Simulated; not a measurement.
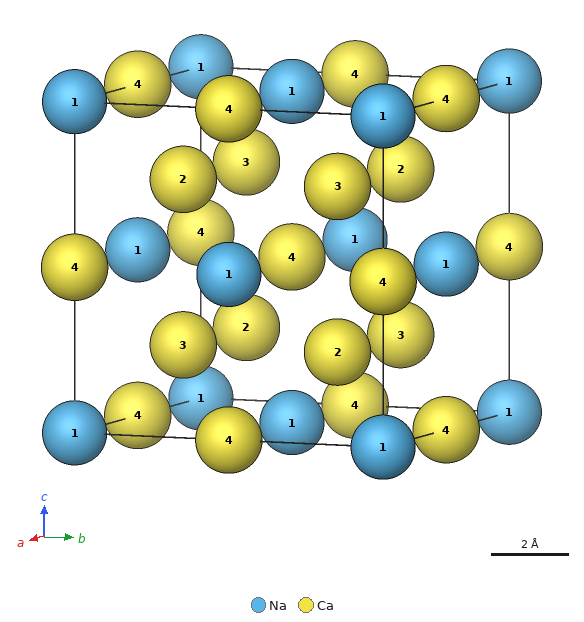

Fig. 1: The structure (spheres-only view of the cell 4 times as large as that of the calculation, set on its symmetry axes, seen slightly off an axis; atoms are numbered from 1 in the order of the input).

## Run report: NaCa3, single-point calculation

System: NaCa3 (Fm-3m, 4 atoms in the cell).
Method: DFT r2SCAN, scalar-relativistic, plane waves, PAW, no spin polarisation.

The structure derives from a Materials Project entry. Figures and captions count atoms from 1; the log counts them from 0 in places.

### What the program printed
```
Engine: dft, aarch64-unknown-linux-gnu
Pseudopotentials: kind: paw
Pseudopotential: Na, paw, valence charge 9, recommended cutoff 500 eV (meta_gga), Na.paw
Pseudopotential: Ca, paw, valence charge 10, recommended cutoff 500 eV (meta_gga), Ca.paw
Functional definition: r2SCAN
  parameter k0 = 0.174
  parameter k1 = 0.065
  parameter a1 = 4.9479
  exchange = r2scan_x(k0 = k0, k1 = k1, a1 = a1)
  correlation = r2scan_c
Crystal: 4 atoms, lattice volume = 163.191 Å³
Basis set: ecut = 500 eV, 4111 PW (Γ), exchange–correlation on 180×180×180 points (64 copies of the dense FFT grid, shifted against one another)
Bands: 24, of which v1, the nominal top of the filled ones, is band 20 counted from 1 (19 counted from 0)
Symmetry: 48 space group operations
Space group: Fm-3m (ITA 225), of the structure as read, at distance tolerance 5.5e-5 Å
k-points: 29 of 512
Non-local potential: Na, projectors of the file, l = 0: 3, l = 1: 2, l = 2: 1
Non-local potential: Ca, projectors of the file, l = 0: 3, l = 1: 2, l = 2: 2
PAW form: soft (Blöchl's): semilocal exchange-correlation on the pseudo side does not see the compensation charge
PAW frozen core: Na, regenerated for the run's functional (the file was generated under x = pbe(κ = 0.804, μ = 0.2195149727645171), c = pbe(β = 0.06672455060314922))
PAW frozen core: Ca, regenerated for the run's functional (the file was generated under x = pbe(κ = 0.804, μ = 0.2195149727645171), c = pbe(β = 0.06672455060314922))
PAW one-centre angular grid: Na, 302 points (default); XC on 339 of its mesh's 2595 points in the sphere
PAW one-centre angular grid: Ca, 302 points (default); XC on 160 Gauss nodes
Initial density: superposition of atomic densities (neutral atoms: chi_scale 0, normalization atom), corrected by the library's trained network
Initial wavefunctions: pseudopotential atomic-orbital guess
Functional: x = r2scan, c = r2scan; τ floored in thin density (d = 2e-4 eV/Å³)
SCF iter   1: F=—  HF=-6953.223222 eV  |F-HF|=—  |Δ(HF+E_count)|=         —  Δρ=5.34e-3  dr2=4.11e-2  dr2_τ=3.33e-3  ethr=1.77e-3  ⟨swp⟩=8.6  Hψ=3573  notcnv=0
preconditioner: auto → Kerker (q_TF=auto, 2.149 Å⁻¹)  [metal: Δε(μ)=0.005 eV  Ē_g=2.350 eV  σ=0.050 eV  W_gap=0.06  n_scr=26 (ndim 8)  ℏωp=7.7 eV  f_vac=0.000  D(μ)=5.45/eV (n_scr^D=50)]
SCF iter   2: F=—  HF=-6953.271289 eV  |F-HF|=—  |Δ(HF+E_count)|=   4.81e-2  Δρ=2.42e-3  dr2=1.33e-2  dr2_τ=4.83e-4  ethr=1.05e-4  ⟨swp⟩=2.2  Hψ=1623  notcnv=0  defer=8
SCF iter   3: F=—  HF=-6953.269254 eV  |F-HF|=—  |Δ(HF+E_count)|=   2.03e-3  Δρ=7.05e-4  dr2=1.96e-3  dr2_τ=4.60e-5  ethr=3.41e-5  ⟨swp⟩=3.0  Hψ=1376  notcnv=0  defer=8
SCF iter   4: F=—  HF=-6953.269165 eV  |F-HF|=—  |Δ(HF+E_count)|=   8.92e-5  Δρ=1.89e-4  dr2=6.74e-5  dr2_τ=2.48e-6  ethr=5.02e-6  ⟨swp⟩=3.0  Hψ=1249  notcnv=0  defer=8
SCF iter   5: F=—  HF=-6953.269072 eV  |F-HF|=—  |Δ(HF+E_count)|=   9.28e-5  Δρ=3.57e-5  dr2=5.27e-6  dr2_τ=2.35e-7  ethr=1.73e-7  ⟨swp⟩=3.0  Hψ=1280  notcnv=0  defer=8
SCF iter   6: F=—  HF=-6953.269073 eV  |F-HF|=—  |Δ(HF+E_count)|=   1.05e-7  Δρ=1.25e-5  dr2=8.08e-7  dr2_τ=1.48e-8  ethr=1.35e-8  ⟨swp⟩=2.0  Hψ=786  notcnv=0  defer=8
SCF iter   7: F=-6953.269072 eV  HF=-6953.269072 eV  |F-HF|=7.53e-9  |Δ(HF+E_count)|=   1.37e-7  Δρ=3.29e-6  dr2=3.07e-8  dr2_τ=9.51e-10  ethr=2.56e-10  ⟨swp⟩=5.2  Hψ=3182  notcnv=0
SCF 1 converged in 7 iterations: F = -6953.269072 eV  dr2 = 3.07e-8
  greatest PAW one-centre occupation: 1.000 electrons in one spin orbital (limit 2), on the Na atom at site 0 (counted from 0), in its partial waves of l = 0
SCF converged after 7 iterations
Free energy (F): -6953.269072 eV
Harris-Foulkes:  -6953.269072 eV  (|F-HF|=7.53e-9)
Internal energy: -6953.262692 eV  (E = F + TS)
E sigma→0 (E₀):  -6953.265882 eV
Entropy (-TS):   -0.006381 eV (-1.595 meV/atom)
Fermi energy:    4.341631 eV
--- Per-component energies (eV) ---
  E_band       = -801.383754
  E_kinetic    = 945.061610
  E_local      = -3981.873054  (includes V_loc(G=0)·N_el)
  E_nonlocal   = 305.607504
  E_hartree    = 1376.896432
  E_xc         = -440.152363
  E_vxc        = -627.239593  (∫ρ·V_xc dr)
  E_paw        = -2858.724853  (= ΣΔE_a)
  E_vpaw       = -236.303231  (= ΣTr[D̂ρ^β])
  E_aug_tail   = -0.000017  (compensation charges beyond the density's cutoff)
  E_vtau       = 39.574724  (kinetic-family band-sum trace: ∫τ·v_τ [+ j·A + Jᵃ·Aᵃ] dr)
  E_ewald      = -2299.389688
  E_core_change = -0.688263  (= ΣΔE_core)
  E_smearing   = -0.006381  (= −TS)
  E_closure    = -0.000000  (closes the sum)
  Σ components = -6953.269072   (vs F -6953.269072, Δ=0.00e0)
--- Forces (eV/Å), atoms counted from 1 ---
  atom   1  Na    -0.00000000     0.00000000    -0.00000000
  atom   2  Ca     0.00000000    -0.00000000    -0.00000000
  atom   3  Ca     0.00000000    -0.00000000    -0.00000000
  atom   4  Ca     0.00000000     0.00000000     0.00000000
  max |Σ_I F_I| component: 1.16e-18 eV/Å
--- Stress (GPa, compression-positive) ---
        0.474459       0.000000      -0.000000
       -0.000000       0.474459      -0.000000
        0.000000       0.000000       0.474459
  P = ⅓ Tr σ = 0.4745 GPa (4.745 kbar)
--- Band table (eV; the first three rows and the last of 29) ---
  k-point 0: bands = ["-50.4092", "-39.7748", "-39.7698", "-39.6908", "-20.8267", "-20.8267", "-20.8267", "-19.8745", "-19.8745", "-19.8745", "-19.8739", "-19.8739", "-19.8739", "-19.7743", "-19.7743", "-19.7743", "0.1131", "4.7523", "4.7523", "4.7523", "4.8252", "4.8252", "5.1888", "5.1888"]
  k-point 1: bands = ["-50.4092", "-39.7744", "-39.7700", "-39.6910", "-20.8268", "-20.8268", "-20.8267", "-19.8831", "-19.8797", "-19.8797", "-19.8693", "-19.8693", "-19.8638", "-19.7760", "-19.7736", "-19.7736", "0.2250", "4.3785", "4.7033", "4.7033", "4.8607", "4.8607", "5.1763", "5.2532"]
  k-point 2: bands = ["-50.4092", "-39.7737", "-39.7704", "-39.6914", "-20.8268", "-20.8268", "-20.8268", "-19.8864", "-19.8848", "-19.8848", "-19.8658", "-19.8658", "-19.8581", "-19.7790", "-19.7721", "-19.7721", "0.5552", "3.5713", "4.6313", "4.6313", "4.9099", "4.9099", "5.1404", "5.4215"]
  k-point 28: bands = ["-50.4092", "-39.7715", "-39.7715", "-39.6924", "-20.8270", "-20.8268", "-20.8268", "-19.9077", "-19.8827", "-19.8827", "-19.8772", "-19.8499", "-19.8498", "-19.7771", "-19.7771", "-19.7661", "2.7212", "2.7421", "2.7421", "2.9276", "5.3265", "5.3265", "5.3594", "5.5456"]
--- Bader charges: 4 sites ---
  site symbol  charge [e]  shift [e]
     0     Na      0.6658     0.0000
     1     Ca      0.4204     0.0000
     2     Ca      0.4204     0.0000
     3     Ca     -1.5065     0.0000
  estimated error of the sums over rays = 7.1e-4 e
```

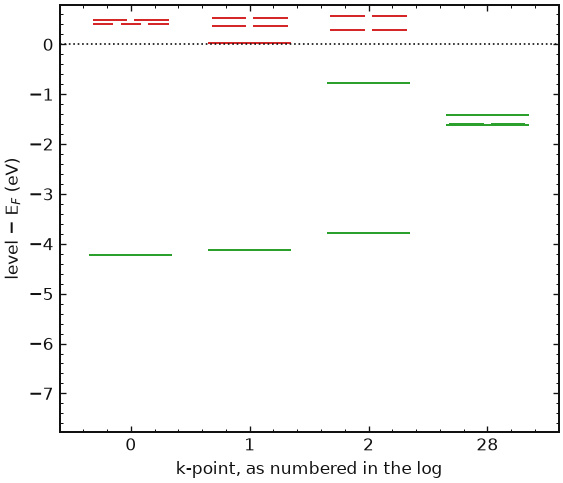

Fig. 2: Kohn–Sham levels near the Fermi level (dotted) at the few k-points that the log prints; levels within 0.02 eV of each other stand side by side. The system is metallic on the full mesh.

The run was set up as follows.

### Input file
```yaml
crystal:
  lattice:
    - [0.0, 4.337326, 4.337326]
    - [4.337326, 0.0, 4.337326]
    - [4.337326, 4.337326, 0.0]
  atoms:
    - { symbol: Na, position: [0.0, 0.0, 0.0] }
    - { symbol: Ca, position: [0.25, 0.25, 0.25] }
    - { symbol: Ca, position: [0.75, 0.75, 0.75] }
    - { symbol: Ca, position: [0.5, 0.5, 0.5] }
basis:
  ecutwfc: 500
  fft_grid_basis: typed
kpoints:
  mp_grid: { grid: [8, 8, 8] }
hamiltonian:
  xc: r2scan
  pseudopotentials: { kind: paw }
scf:
  occupations: { method: gaussian, width: 0.05 }
output:
  forces: true
  stress: true
  eigenvalues: true
  bader: true
  write_density: true
  volumetric_format: npy
```

Launch command:
```bash
dft run input.yaml --threads 1 --pin off --max-ram 2560MiB --backend cpu --events-out ev --progress --plain --runs-dir out
```

### Key numbers

- outcome: converged
- space group (tolerance 0.01 Å): Fm-3m (225)
- electrons treated: 39
- free energy: −6953.2691 eV
- Fermi energy: 4.342 eV
- gap on the k-point mesh: none (metallic)
- pressure: 0.47 GPa
- largest force (length of the vector): under 0.001 eV/Å
- hardware: 1 thread of Arm Neoverse N1, 98 GiB of memory available, shared host
- wall time: 55 s
- peak memory: 0.79 GiB
